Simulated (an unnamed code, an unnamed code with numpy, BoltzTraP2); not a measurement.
# Carriers in AgBr, part 4 of 4

How do electrons and holes move in AgBr? Find the band edges, their curvature and the transport coefficients against doping.

unnamed code; DFT PBEsol+D3(BJ), scalar-relativistic, plane waves, PAW.

So far, gap on the ground-state mesh (eV): step 2 (a first look on a coarse mesh) 0.393; step 3 (rough relaxation) 0.529; step 4 (relaxing the structure) 0.518; step 5 (tight relaxation) 0.518; step 9 (effective masses) 0.518.

The database entry behind the starting cell lists a pressure of 9.0 GPa, so it need not match the best structure at ambient conditions.

**11. The same bands in BoltzTraP2**

BoltzTraP2 reads the same dense bands, as an independent check.

This step: DFT PBEsol+D3(BJ), scalar-relativistic, plane waves, PAW; rigid bands, constant relaxation time (BoltzTraP2 26.3.1).

Command:

```sh
$ btp2 -vv -n 2 interpolate -m 10 -e -0.1 -E 0.1 boltztrap.boltztrap
$ btp2 -vv -n 2 integrate interpolation.bt2 200:900:200
```

Numbers of over 12 decimals in the logs are rounded to 6 here.

Output:

```text
[... loader messages cut ...]
INFO    │ successfully loaded a VASP calculation
INFO    │ Fermi energy: 0.368770
INFO    │ Number of independent second-order linear response tensors: 4
INFO    │ Nvalence (before BANDANA) = 52.0
INFO    │ BANDANA output
INFO    │ 20 0.259458 0.279045 True
INFO    │ 21 0.262573 0.282028 True
INFO    │ 22 0.272410 0.347064 True
INFO    │ 23 0.275975 0.350783 True
INFO    │ 24 0.294434 0.356031 True
INFO    │ 25 0.304968 0.359257 True
INFO    │ 26 0.378282 0.520414 True
INFO    │ 27 0.426534 0.557282 True
INFO    │ Nvalence (after BANDANA chops off low and high lying bands) = 12.0
INFO    │ there are 350 irreducible k points in the input
INFO    │ 3500 irreducible k points have been requested
INFO    │ 4 unique rotations
INFO    │ 14000 total k points in the sphere
INFO    │ 3661 irreducible k points have been generated
INFO    │ the interpolation took 0.323 s
INFO    │ about to save the results to <dir>
INFO    │ saving the results took 0.0916 s
INFO    │ successfully loaded a BT2 calculation
INFO    │ Fermi energy: 0.368770
INFO    │ sucessfully loaded interpolation.bt2
INFO    │ rebuilding the bands took 0.315 s
INFO    │ computing the DOS took 0.101 s
INFO    │ smoothing the DOS took 0.000677 s
INFO    │ Temperatures: [200. 400. 600. 800.]
INFO    │ Fermi level from DFT: 0.368770
INFO    │ Refined Fermi level: 0.368683
INFO    │ Intrinsic chemical potential for each T: [0.36868341 0.36868341 0.37308533 0.37474145]
INFO    │ Chemical potentials: [0.28240097 0.2827176  0.28303424 0.28335087 0.2836675  0.28398413
INFO    │  ...
INFO    │ computing the FD moments took 0.318 s
INFO    │ trace output file: interpolation.trace
INFO    │ conductivity/seebeck output file: interpolation.condtens
INFO    │ Hall coefficient output file: interpolation.halltens
INFO    │ JSON output file: interpolation.btj
```

Elapsed: 4.6 s, on 2 threads of Intel Xeon Platinum 8488C (Sapphire Rapids), shared host; peak memory 0.76 GiB; 5 s of CPU time.

Resolved: 1.6 or more steps of the interpolation mesh to the thermal or Fermi wavevector, and some 400 points in the thermal shell; interpolated between the rows of .condtens and .halltens to the stated doping. Transport, by row, the first 40 of 48 rows:

```
T (K)  doping (cm^-3, + holes)  mu - E_VBM (eV)  S x (uV/K)  S y (uV/K)  S z (uV/K)  sigma/tau x (1/(Ω m s))  sigma/tau y (1/(Ω m s))  sigma/tau z (1/(Ω m s))  kappa_e/tau x (W/(m K s))  kappa_e/tau y (W/(m K s))  kappa_e/tau z (W/(m K s))  R_H xyz, B along z (cm³/C)  resolved by the mesh
  200                 -1.00e21            1.817        36.9        31.6        11.6                  9.14e19                  8.32e19                  7.13e19                    4.47e14                    3.90e14                    3.07e14                    -0.00553                    no
  200                 -3.00e20             1.21        35.2         3.2        25.3                  3.44e19                  3.32e19                  3.10e19                    1.46e14                    1.53e14                    9.80e13                     -0.0219                    no
  200                 -1.00e20           0.8896       -39.8       -27.2         7.8                  1.51e19                  1.31e19                  1.56e19                    5.17e13                    5.26e13                    4.21e13                      -0.061                    no
  200                 -3.00e19           0.6997       -87.2      -133.8       -65.1                  4.07e18                  3.16e18                  4.35e18                    1.90e13                    1.90e13                    1.56e13                      -0.299                    no
  200                 -1.00e19           0.6001         -72         -61       -73.4                  1.54e18                  2.02e18                  1.28e18                    4.89e12                    5.22e12                    4.92e12                      -0.478                    no
  200                 -1.00e18           0.5212      -268.5      -317.4      -220.9                  1.35e17                  1.28e17                  1.55e17                    3.67e11                    2.88e11                    4.57e11                       -8.04                    no
  200                  1.00e18           0.0624       588.3       641.5       674.8                  4.24e16                  3.35e16                  2.83e16                    2.51e11                    1.85e11                    1.17e11                        5.47                    no
  200                  1.00e19           0.0221       398.7         447       475.8                  4.13e17                  3.35e17                  2.88e17                    2.40e12                    1.81e12                    1.18e12                       0.538                    no
  200                  3.00e19           0.0018       318.9       359.5       380.4                  1.19e18                  1.01e18                  8.92e17                    6.59e12                    5.19e12                    3.58e12                       0.174                    no
  200                  1.00e20          -0.0226       243.9       271.4       276.8                  3.71e18                  3.41e18                  3.16e18                    1.82e13                    1.54e13                    1.22e13                      0.0484                    no
  200                  3.00e20          -0.0488       179.3         192       189.6                  1.05e19                  1.05e19                  9.79e18                    4.45e13                    4.16e13                    3.63e13                      0.0147                    no
  200                  1.00e21          -0.0878       104.9         108       102.1                  3.23e19                  3.43e19                  3.16e19                    1.32e14                    1.41e14                    1.13e14                     0.00466                    no
  400                 -1.00e21            1.813         3.2         3.2         4.8                  9.16e19                  8.15e19                  6.94e19                    7.66e14                    6.86e14                    7.26e14                     -0.0057                    no
  400                 -3.00e20            1.212        -8.8       -25.5         3.6                  3.30e19                  3.24e19                  2.66e19                    3.13e14                    3.02e14                    2.66e14                     -0.0213                    no
  400                 -1.00e20           0.8852       -57.3       -55.6       -28.2                  1.30e19                  1.24e19                  1.20e19                    1.05e14                    1.23e14                    8.90e13                      -0.065                    no
  400                 -3.00e19           0.6885       -93.4      -106.6       -76.8                  4.05e18                  4.09e18                  3.73e18                    3.30e13                    3.76e13                    2.94e13                      -0.223                    no
  400                 -1.00e19           0.5893      -135.4        -120      -140.4                  1.35e18                  1.59e18                  1.22e18                    1.16e13                    1.28e13                    1.03e13                      -0.603                    no
  400                 -1.00e18           0.4803      -324.1      -328.5      -311.4                  1.40e17                  1.60e17                  1.33e17                    9.54e11                    8.81e11                    1.01e12                       -6.17                    no
  400                  1.00e18           0.1874       738.3       752.9       743.7                  3.32e16                  3.36e16                  2.92e16                    2.87e11                    2.84e11                    2.10e11                        4.75                   yes
  400                  1.00e19           0.1078       542.3       556.8       547.3                  3.31e17                  3.35e17                  2.92e17                    2.46e12                    2.38e12                    1.72e12                       0.478                   yes
  400                  3.00e19           0.0695       448.8       462.6       452.8                  9.90e17                  1.00e18                  8.76e17                    7.31e12                    7.10e12                    5.16e12                       0.159                   yes
  400                  1.00e20           0.0263       348.3       360.3       349.3                  3.26e18                  3.35e18                  2.92e18                    2.37e13                    2.35e13                    1.72e13                      0.0474                   yes
  400                  3.00e20          -0.0159       260.1       268.9       255.9                  9.58e18                  1.00e19                  8.70e18                    6.80e13                    6.97e13                    5.18e13                      0.0156                   yes
  400                  1.00e21          -0.0715       168.2       173.1       156.5                  3.04e19                  3.29e19                  2.76e19                    2.17e14                    2.33e14                    1.75e14                     0.00472                    no
  600                 -1.00e21            1.805       -16.9       -15.2       -10.6                  8.68e19                  7.75e19                  7.11e19                    1.16e15                    1.06e15                    1.14e15                    -0.00595                    no
  600                 -3.00e20            1.209       -28.1       -34.1       -22.9                  3.26e19                  3.20e19                  2.69e19                    4.53e14                    4.42e14                    4.21e14                     -0.0209                    no
  600                 -1.00e20           0.8787       -66.2       -64.7       -55.2                  1.25e19                  1.26e19                  1.10e19                    1.60e14                    1.78e14                    1.41e14                     -0.0634                    no
  600                 -3.00e19           0.6771      -116.4      -119.2      -109.8                  3.95e18                  4.23e18                  3.52e18                    4.85e13                    5.18e13                    4.44e13                      -0.212                    no
  600                 -1.00e19           0.5699      -186.4      -178.1      -184.2                  1.33e18                  1.49e18                  1.21e18                    1.66e13                    1.89e13                    1.46e13                      -0.627                    no
  600                 -1.00e18            0.433      -330.7      -327.6      -327.1                  1.58e17                  1.79e17                  1.46e17                    5.86e12                    6.28e12                    5.14e12                       -5.19                    no
  600                  1.00e18           0.3213       311.1       302.3         288                  5.32e16                  5.80e16                  4.74e16                    1.33e13                    1.49e13                    1.18e13                       -4.19                   yes
  600                  1.00e19           0.2087       586.7       593.5       578.5                  3.05e17                  3.25e17                  2.65e17                    5.19e12                    5.66e12                    4.31e12                       0.447                   yes
  600                  3.00e19           0.1516       500.9       507.9       492.9                  9.06e17                  9.68e17                  7.89e17                    9.51e12                    1.01e13                    7.45e12                       0.157                   yes
  600                  1.00e20           0.0881         399       405.6       390.4                  3.00e18                  3.22e18                  2.62e18                    2.92e13                    3.10e13                    2.28e13                      0.0475                   yes
  600                  3.00e20           0.0278       306.5       312.2       296.7                  8.91e18                  9.62e18                  7.76e18                    8.63e13                    9.24e13                    6.82e13                      0.0158                   yes
  600                  1.00e21          -0.0465       208.2       212.1       196.1                  2.88e19                  3.16e19                  2.48e19                    2.85e14                    3.11e14                    2.32e14                     0.00475                   yes
  800                 -1.00e21            1.795       -28.7       -26.8       -24.8                  8.39e19                  7.53e19                  7.21e19                    1.61e15                    1.49e15                    1.53e15                    -0.00607                   yes
  800                 -3.00e20            1.205       -40.7       -41.1       -39.6                  3.22e19                  3.16e19                  2.72e19                    5.96e14                    5.82e14                    5.43e14                     -0.0208                    no
  800                 -1.00e20           0.8707       -80.1       -77.3       -76.1                  1.22e19                  1.26e19                  1.06e19                    2.11e14                    2.23e14                    1.87e14                     -0.0627                    no
  800                 -3.00e19           0.6622      -143.1      -141.1      -139.7                  3.88e18                  4.19e18                  3.44e18                    6.57e13                    6.91e13                    5.89e13                      -0.209                    no
```

Where its mesh resolves the carriers it lies within 2 µV/K of the own sums, in the mean over directions.

**12. Transport again, with the gap or the interpolation changed**

Another number of star functions tests whether the interpolation has settled.

This step: DFT PBEsol+D3(BJ), scalar-relativistic, plane waves, PAW (unnamed code with numpy post-processing).

This step gave:

```
hole density-of-states mass at 300 K     : 2.7 m_e, all valleys
electron density-of-states mass at 300 K : 0.189 m_e, all valleys; rough where light
```

Mean of the diagonal. The Seebeck coefficient by n-type doping:

| n-type doping (cm^-3) | 300 K (μV/K) | 600 K (μV/K) | 900 K (μV/K) |
| --- | --- | --- | --- |
| 1.0e17 | -476 | -255 | -138 |
| 1.0e18 | -281 | -330 | -158 |
| 3.0e18 | -194 | -275 | -189 |
| 1.0e19 | - | -185 | -204 |
| 3.0e19 | -60.5 | -113 | -152 |
| 1.0e20 | -29.7 | -58.2 | -85 |
| 3.0e20 | -16.4 | -30.8 | -46 |
| 1.0e21 | -8.9 | - | - |

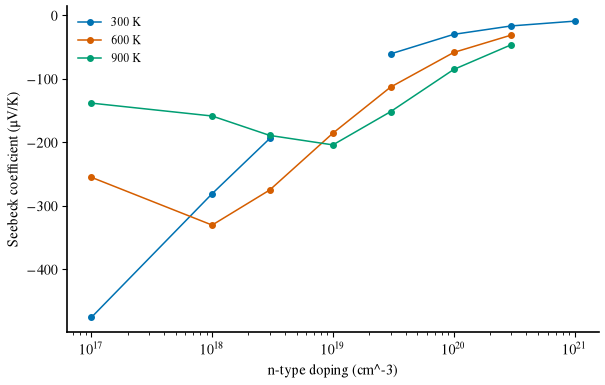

Seebeck coefficient, plotted against n-type doping.

Mean of the diagonal. Seebeck coefficient against p-type doping:

```csv
p-type doping (cm^-3),300 K (μV/K),600 K (μV/K),900 K (μV/K)
1.0e17,906,-179,-133
1.0e18,708,303,-107
3.0e18,613,601,-37.7
1.0e19,510,586,225
3.0e19,417,500,456
1.0e20,317,398,433
3.0e20,230,305,347
1.0e21,140,206,246
```

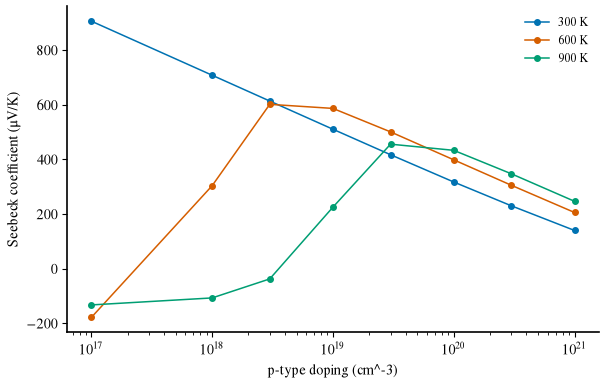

Seebeck coefficient, plotted against p-type doping.

The hot, lightly doped rows show conduction by both carriers. Its onset is set by the gap, which a semilocal level does not get right.

Settings: bands on 12×12×8 points, 4654 star functions (12 a point), sums on 81×81×60; no shift of the gap.

For p-type 1e18 cm⁻³ at 900 K the Seebeck coefficient goes from -107 to -107 µV/K.

**13. Another input tried, k-mesh 10×10×8**

In this try the input is made faulty on purpose, to show what that does.

An input tried on the way.

This step: DFT PBEsol+D3(BJ), scalar-relativistic, plane waves, PAW (unnamed code).

input.yaml

```yaml
crystal:
  lattice:
    - [3.9483504683, 0.0, -0.0855959333]
    - [0.0, 3.9214052361, 0.0]
    - [-0.8239959836, 0.0, 5.4611429104]
  atoms:
    - { symbol: Ag, position: [0.1486847856, 0.25, 0.1912493743] }
    - { symbol: Ag, position: [0.8513152144, 0.75, 0.8087506257] }
    - { symbol: Br, position: [0.3153138483, 0.25, 0.723148496] }
    - { symbol: Br, position: [0.6846861517, 0.75, 0.276851504] }
kpoints:
  mp_grid: { grid: [10, 10, 8] }
hamiltonian:
  xc: pbesol
  dispersion: d3bj
scf:
  occupations: { method: fixed }
output:
  forces: true
  stress: true
  eigenvalues: true
  eigenstates: { kpoints: [[0, 0, 0]], nscf_kmesh: { grid: [4, 4, 4] } }
```

Command:

```sh
$ dft run input.yaml --threads 2 --pin off --max-ram 5120MiB --backend cpu --events-out ev --progress --plain --runs-dir out
```

Output:

```text
Error: inconsistent input (output.eigenstates.nscf_kmesh, output.eigenstates.kpoints): are both given — the table is made on a mesh or at listed k-points; remove one
```

Elapsed: 0.1 s, on 2 threads; peak memory 0.093 GiB.

The program refused the input before any cycle.

The program's message: “Error: inconsistent input (output.eigenstates.nscf_kmesh, output.eigenstates.kpoints): are both given — the table is made on a mesh or at listed k-points; remove one”

The fault put into the input: a mesh and a list of points at once; the table takes one of them.

**14. Summary of results**

| Property | Result |
| --- | --- |
| gap | 0.518 eV, indirect |
| valence-band maximum | A |
| conduction-band minimum | Γ |
| electron masses (mₑ) | 0.164, 0.168, 0.251 |
| hole masses (mₑ) | 0.284, 0.452, 14.6 |
| Seebeck coefficient at 300 K, p-type 1e19 cm⁻³ (x, y, z) | 494, 515, 520 µV/K |

AgBr has an indirect gap of 0.52 eV at this level, from A to Γ, with conductivity masses of 0.19 mₑ (from the curvature) for electrons and 0.52 mₑ for holes. The conduction valley is anisotropic: its heaviest mass is 1.5 times its lightest. At low doping and high temperature, carriers excited across this gap cut the Seebeck coefficient and raise the Lorenz number. BoltzTraP2 and the finer own interpolation differ by 0 µV/K in the median over 6 shared points, 2 at most. Between 1e17 and 1e18 cm⁻³ the Seebeck coefficient of holes falls by 198 µV/K, the (k/e) ln 10 = 198 µV/K a decade of a non-degenerate gas. Semilocal functionals usually give gaps that are too small, and light masses that are too light along with them. Spin–orbit coupling is left out, which can shift and split bands of the heavier elements.

[Launcher and loader lines and one remark on files are left out of these logs.]

[Logs are printed without paths, hosts, clocks, repeated set-up lines and the standing remarks that a program may print on its own settings, such as how far it seeks lower states.]

[Hosts, paths, dates, database ids (printed as entryN), source tags and the programs' standing remarks are cut or masked in the printed files.]
